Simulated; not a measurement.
# C₆H₄F₂: a spread of methods and bases

Aim: run C₆H₄F₂ under a spread of inputs, and see what each costs and gives.

Computed with an electronic-structure code, Gaussian basis. Level: the settings change from run to run.

### Step 1. The relaxed structure

The structure was relaxed beforehand with PBE0-D4 in a triple-zeta def2 set.

SMILES `Fc1ccccc1F`, 12 atoms, charge 0, spin multiplicity 1.

Atoms are counted from 1 here; the program's logs count them from 0.

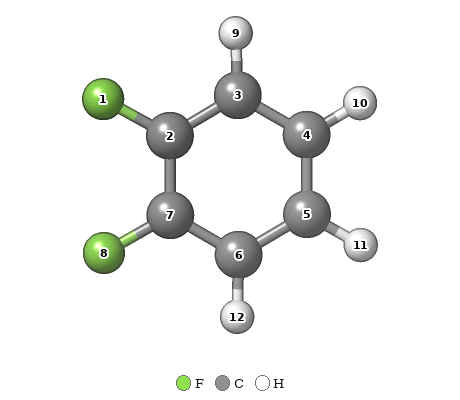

The geometry (fluorine green, carbon grey, hydrogen white); atoms are numbered from 1 in the order of the file.

### Step 2. r2SCANh/def2-mTZVPP

This run has multiplicity 3, atoms shaken by 0.08 Å, high accuracy.

File in.yaml:

```yaml
crystal:
  periodic: [false, false, false]
  atoms:
    - {symbol: F, position_ang: [0.534251, -1.263144, 2.230841]}
    - {symbol: C, position_ang: [0.276861, -0.635400, 1.218525]}
    - {symbol: C, position_ang: [0.886462, 0.564702, 0.901837]}
    - {symbol: C, position_ang: [0.800239, 1.284004, -0.321837]}
    - {symbol: C, position_ang: [-0.300812, 0.639348, -1.195188]}
    - {symbol: C, position_ang: [-0.875029, -0.543544, -1.028988]}
    - {symbol: C, position_ang: [-0.603252, -1.146537, 0.303157]}
    - {symbol: F, position_ang: [-1.124161, -2.320735, 0.822056]}
    - {symbol: H, position_ang: [1.569797, 0.745755, 1.532212]}
    - {symbol: H, position_ang: [1.193461, 2.206097, -0.460912]}
    - {symbol: H, position_ang: [-0.357424, 1.038552, -2.017729]}
    - {symbol: H, position_ang: [-1.696919, -1.013518, -1.498267]}
basis:
  gaussian: {orbitals: def2-mTZVPP}
magnetization: {spin_polarized: true, initial_magnetization: 2}
hamiltonian: {xc: {name: r2SCANh}}
accuracy: high
output: {forces: true}
```

Run with:

```console
> dft run in.yaml --threads 2 --pin off --events-out ev --progress --plain --max-ram 22528MiB --backend cpu
```

Standard output, shortened:

```text
Functional definition: r2SCANh
  name "r2SCANh"
  cite "Bursch, Neugebauer, Ehlert & Grimme, J. Chem. Phys. 156, 134105 (2022) doi:10.1063/5.0086040"
  cite "Furness, Kaplan, Ning, Perdew & Sun, J. Phys. Chem. Lett. 11, 8208 (2020) doi:10.1021/acs.jpclett.0c02405"
  cite "Furness, Kaplan, Ning, Perdew & Sun, J. Phys. Chem. Lett. 11, 9248 (2020) doi:10.1021/acs.jpclett.0c03077"
  parent r2scan
[...]
3905 factors; integrals over basis functions are off by at most 2.1e-8 eV
[...]
mean field -11711.81599241 eV, -430.4012991671 hartree, gradient 7.2e-8 eV, S^2 2.018125; 2 other end points of the search recorded, 0 dependent functions left out
[...]
reference -11711.81599442 eV, -430.4012992409 hartree; 30, 28 occupied and 152, 154 virtual orbitals, 3905 factors
Total energy: -11711.81599442 eV, -430.4012992409 hartree
Atom 0 at     0.534251    -1.263144     2.230841 Å, force     1.357855    -3.130208     5.350640 eV/Å
Atom 1 at     0.276861    -0.635400     1.218525 Å, force     1.456272     7.088716    -4.888382 eV/Å
Atom 2 at     0.886462     0.564702     0.901837 Å, force    -3.584522    -3.100600    -1.557571 eV/Å
Atom 3 at     0.800239     1.284004    -0.321837 Å, force    -3.466587    -4.492925    -0.261272 eV/Å
Atom 4 at    -0.300812     0.639348    -1.195188 Å, force     2.477797    -2.343591     6.401707 eV/Å
Atom 5 at    -0.875029    -0.543544    -1.028988 Å, force     0.171965    -1.033706     3.913206 eV/Å
Atom 6 at    -0.603252    -1.146537     0.303157 Å, force    -2.424606    -2.838562    -1.415107 eV/Å
Atom 7 at    -1.124161    -2.320735     0.822056 Å, force    -0.445493     0.747132    -1.611949 eV/Å
Atom 8 at     1.569797     0.745755     1.532212 Å, force     5.288057     2.050648     4.840244 eV/Å
Atom 9 at     1.193461     2.206097    -0.460912 Å, force     0.950043     2.618803    -0.636586 eV/Å
Atom 10 at    -0.357424     1.038552    -2.017729 Å, force    -1.351984     4.487132    -8.798763 eV/Å
Atom 11 at    -1.696919    -1.013518    -1.498267 Å, force    -0.428796    -0.052840    -1.336169 eV/Å
Dipole moment:     0.019712     0.254545    -0.246991 e Å
```

It took 66 s on 2 threads of AMD EPYC 7R13, shared host; peak memory 1.6 GiB.

Largest force 9.969 eV/Å, dipole 1.71 D, ⟨S²⟩ 2.018.

### Step 3. B2GP-PLYP/x2c-TZVPPall

Options: unrestricted orbitals, a grid of angular degree 23.

File in.yaml:

```yaml
crystal:
  periodic: [false, false, false]
  atoms:
    - {symbol: F, position_ang: [0.536469, -1.279965, 2.292755]}
    - {symbol: C, position_ang: [0.287638, -0.629206, 1.157427]}
    - {symbol: C, position_ang: [0.965682, 0.533643, 0.855868]}
    - {symbol: C, position_ang: [0.689248, 1.194077, -0.332680]}
    - {symbol: C, position_ang: [-0.259482, 0.688211, -1.207492]}
    - {symbol: C, position_ang: [-0.939396, -0.481639, -0.900202]}
    - {symbol: C, position_ang: [-0.661605, -1.135064, 0.282490]}
    - {symbol: F, position_ang: [-1.301706, -2.259766, 0.598210]}
    - {symbol: H, position_ang: [1.701605, 0.904602, 1.558699]}
    - {symbol: H, position_ang: [1.219853, 2.107382, -0.571754]}
    - {symbol: H, position_ang: [-0.475536, 1.203052, -2.135438]}
    - {symbol: H, position_ang: [-1.685869, -0.900526, -1.563882]}
basis:
  gaussian: {orbitals: x2c-TZVPPall, final_grid: {core_spheres: 8, valence_spheres: 7, degree: 23}}
magnetization: {spin_polarized: true, initial_magnetization: 0}
hamiltonian: {xc: {name: B2GP-PLYP}}
output: {forces: true}
```

Run with:

```console
> dft run in.yaml --threads 2 --pin off --events-out ev --progress --plain --max-ram 22528MiB --backend cuda --devices 0, --max-vram 18GiB
```

Standard output, shortened:

```text
Functional definition: B2GP-PLYP
  name "B2GP-PLYP"
  cite "Karton, Tarnopolsky, Lamère, Schatz & Martin, J. Phys. Chem. A 112, 12868 (2008) doi:10.1021/jp801805p"
  cite "Becke, Phys. Rev. A 38, 3098 (1988) doi:10.1103/PhysRevA.38.3098"
  cite "Lee, Yang & Parr, Phys. Rev. B 37, 785 (1988) doi:10.1103/PhysRevB.37.785"
[...]
1907 factors; integrals over basis functions are off by at most 9.6e-4 eV
[...]
mean field -11705.86824558 eV, -430.1827235026 hartree, gradient 5.1e-6 eV, S^2 0.000000; 2 other end points of the search recorded, 0 dependent functions left out
8 core orbitals not correlated: weight in the atoms' cores, before any rotation towards them, 1.000 or more for the frozen orbitals, at most 0.000 for the correlated occupied ones
reference -11705.86837250 eV, -430.1827281666 hartree; 21, 21 occupied and 275, 275 virtual orbitals, 1907 factors
[...]
Atom 2 at     0.965682     0.533643     0.855868 Å, force     0.173008     0.061804     0.195126 eV/Å
Atom 3 at     0.689248     1.194077    -0.332680 Å, force     0.135698     0.237603    -0.066864 eV/Å
Atom 4 at    -0.259482     0.688211    -1.207492 Å, force    -0.054074     0.138029    -0.239649 eV/Å
Atom 5 at    -0.939396    -0.481639    -0.900202 Å, force    -0.187418    -0.131063    -0.139240 eV/Å
Atom 6 at    -0.661605    -1.135064     0.282490 Å, force     0.097111     0.130938    -0.002901 eV/Å
Atom 7 at    -1.301706    -2.259766     0.598210 Å, force    -0.099487    -0.174396     0.049620 eV/Å
Atom 8 at     1.701605     0.904602     1.558699 Å, force    -0.116258    -0.054084    -0.115242 eV/Å
Atom 9 at     1.219853     2.107382    -0.571754 Å, force    -0.084245    -0.146063     0.037044 eV/Å
Atom 10 at    -0.475536     1.203052    -2.135438 Å, force     0.034793    -0.081049     0.148376 eV/Å
Atom 11 at    -1.685869    -0.900526    -1.563882 Å, force     0.119700     0.070538     0.101960 eV/Å
Dipole moment:     0.086248     0.391484    -0.319931 e Å
```

Run time: 24 s. Hardware: 1 × H100 (card shared with other runs) with 2 threads of AMD EPYC 7R13, shared host; peak host memory 1.9 GiB.

Largest force 0.282 eV/Å, dipole 2.46 D, ⟨S²⟩ 0.000.

### Step 4. BHLYP/aug-pcseg-2

Options: D4 dispersion, high accuracy.

Edit in.yaml of step 3 so:

```diff
@@ -16,5 +16,5 @@
 basis:
-  gaussian: {orbitals: x2c-TZVPPall, final_grid: {core_spheres: 8, valence_spheres: 7, degree: 23}}
-magnetization: {spin_polarized: true, initial_magnetization: 0}
-hamiltonian: {xc: {name: B2GP-PLYP}}
+  gaussian: {orbitals: aug-pcseg-2}
+hamiltonian: {xc: {name: BHLYP}, dispersion: d4}
+accuracy: high
 output: {forces: true}
```

Same command.

Standard output, shortened:

```text
Functional definition: BHLYP
  name "BHLYP"
  cite "Becke, J. Chem. Phys. 98, 1372 (1993) doi:10.1063/1.464304"
  cite "Becke, Phys. Rev. A 38, 3098 (1988) doi:10.1103/PhysRevA.38.3098"
  cite "Lee, Yang & Parr, Phys. Rev. B 37, 785 (1988) doi:10.1103/PhysRevB.37.785"
[...]
6793 factors; integrals over basis functions are off by at most 3.7e-9 eV
[...]
mean field -11719.08677766 eV, -430.6684955968 hartree, gradient 3.7e-8 eV, S^2 0.000000; 0 other end points of the search recorded, 4 dependent functions left out
[...]
reference -11719.08681698 eV, -430.6684970417 hartree; 29, 29 occupied and 427, 427 virtual orbitals, 6793 factors
Total energy: -11719.44306848 eV, -430.6815890429 hartree
Atom 0 at     0.536469    -1.279965     2.292755 Å, force    -0.059863     0.163101    -0.281852 eV/Å
Atom 1 at     0.287638    -0.629206     1.157427 Å, force    -0.103720     0.006529    -0.165595 eV/Å
Atom 2 at     0.965682     0.533643     0.855868 Å, force     0.006204    -0.059568     0.079106 eV/Å
Atom 3 at     0.689248     1.194077    -0.332680 Å, force     0.010339     0.017869    -0.005962 eV/Å
Atom 4 at    -0.259482     0.688211    -1.207492 Å, force    -0.005165     0.011622    -0.017565 eV/Å
Atom 5 at    -0.939396    -0.481639    -0.900202 Å, force    -0.036737    -0.083512     0.036959 eV/Å
Atom 6 at    -0.661605    -1.135064     0.282490 Å, force     0.134361     0.132458     0.052692 eV/Å
Atom 7 at    -1.301706    -2.259766     0.598210 Å, force     0.157356     0.279947    -0.080580 eV/Å
Atom 8 at     1.701605     0.904602     1.558699 Å, force    -0.255576    -0.121710    -0.251278 eV/Å
Atom 9 at     1.219853     2.107382    -0.571754 Å, force    -0.186770    -0.321137     0.081552 eV/Å
Atom 10 at    -0.475536     1.203052    -2.135438 Å, force     0.077290    -0.178704     0.326705 eV/Å
Atom 11 at    -1.685869    -0.900526    -1.563882 Å, force     0.262282     0.153104     0.225818 eV/Å
Dipole moment:     0.094940     0.430920    -0.352159 e Å
```

Run time: 15 s. Hardware: 1 × H100 (card shared with other runs) with 2 threads of AMD EPYC 7R13, shared host; peak host memory 1.8 GiB.

Largest force 0.380 eV/Å, dipole 2.71 D.

### Step 5. wB97X-V/STO-3G

Set apart from the defaults: charge +1, multiplicity 2, atoms shaken by 0.08 Å, high accuracy, the search for lower states set to off.

File in.yaml:

```yaml
crystal:
  periodic: [false, false, false]
  atoms:
    - {symbol: F, position_ang: [0.409879, -1.295384, 2.316585]}
    - {symbol: C, position_ang: [0.221965, -0.535809, 1.099515]}
    - {symbol: C, position_ang: [0.940504, 0.434101, 0.755372]}
    - {symbol: C, position_ang: [0.772500, 1.110062, -0.332726]}
    - {symbol: C, position_ang: [-0.316430, 0.697586, -1.370290]}
    - {symbol: C, position_ang: [-1.035069, -0.484782, -1.056026]}
    - {symbol: C, position_ang: [-0.594474, -0.949519, 0.191520]}
    - {symbol: F, position_ang: [-1.278761, -2.257919, 0.550237]}
    - {symbol: H, position_ang: [1.605394, 0.952695, 1.512327]}
    - {symbol: H, position_ang: [1.183085, 2.053799, -0.477121]}
    - {symbol: H, position_ang: [-0.482020, 1.221764, -2.167022]}
    - {symbol: H, position_ang: [-1.709242, -0.942216, -1.542442]}
basis:
  gaussian: {orbitals: STO-3G}
total_charge: 1
magnetization: {spin_polarized: true, initial_magnetization: 1}
hamiltonian: {xc: {name: wB97X-V}}
accuracy: high
scf: {lower_state_search: off}
output: {forces: true}
```

Run with:

```console
> dft run in.yaml --threads 2 --pin off --events-out ev --progress --plain --max-ram 22528MiB --backend cpu
```

Standard output, shortened:

```text
Functional definition: wB97X-V
  name "wB97X-V"
  cite "Mardirossian & Head-Gordon, Phys. Chem. Chem. Phys. 16, 9904 (2014) doi:10.1039/C3CP54374A"
  cite "Becke, J. Chem. Phys. 107, 8554 (1997) doi:10.1063/1.475007"
  cite "Vydrov & Van Voorhis, J. Chem. Phys. 133, 244103 (2010) doi:10.1063/1.3521275"
[...]
      + integral(e_c_pw_opposite_spin*poly(b97_u_opposite, cos0, cos1)) + vv10(b, c)
[...]
993 factors; integrals over basis functions are off by at most 4.4e-8 eV
295 factors; integrals over basis functions are off by at most 1.6e-9 eV
[...]
mean field -11550.78993945 eV, -424.4837008683 hartree, gradient 4.2e-8 eV, S^2 0.769653; 0 other end points of the search recorded, 0 dependent functions left out
[...]
reference -11550.78993935 eV, -424.4837008646 hartree; 29, 28 occupied and 15, 16 virtual orbitals, 993 factors
Total energy: -11550.78993935 eV, -424.4837008646 hartree
[...]
Atom 4 at    -0.316430     0.697586    -1.370290 Å, force     2.140227    -5.627230     8.563504 eV/Å
Atom 5 at    -1.035069    -0.484782    -1.056026 Å, force     8.940412     7.835386     4.248675 eV/Å
Atom 6 at    -0.594474    -0.949519     0.191520 Å, force   -11.355451   -12.011366    -4.176196 eV/Å
Atom 7 at    -1.278761    -2.257919     0.550237 Å, force     2.503822     4.709315    -1.062647 eV/Å
Atom 8 at     1.605394     0.952695     1.512327 Å, force    -0.331059    -1.107165    -0.716047 eV/Å
Atom 9 at     1.183085     2.053799    -0.477121 Å, force     1.708145     2.626334    -0.620360 eV/Å
Atom 10 at    -0.482020     1.221764    -2.167022 Å, force    -1.205630     4.536945    -6.736221 eV/Å
Atom 11 at    -1.709242    -0.942216    -1.542442 Å, force    -6.798694    -4.383322    -5.127199 eV/Å
Dipole moment:     0.058903     0.385602    -0.266425 e Å
Checks for a lower state left out: stability, starts, cluster_reference, orbital_swaps, neighbouring_geometries, increment
```

Run time: 27 s. Hardware: 2 threads of AMD EPYC 7R13, shared host.

Largest force 17.049 eV/Å, ⟨S²⟩ 0.770.

(Continued in part 2 of 2.)
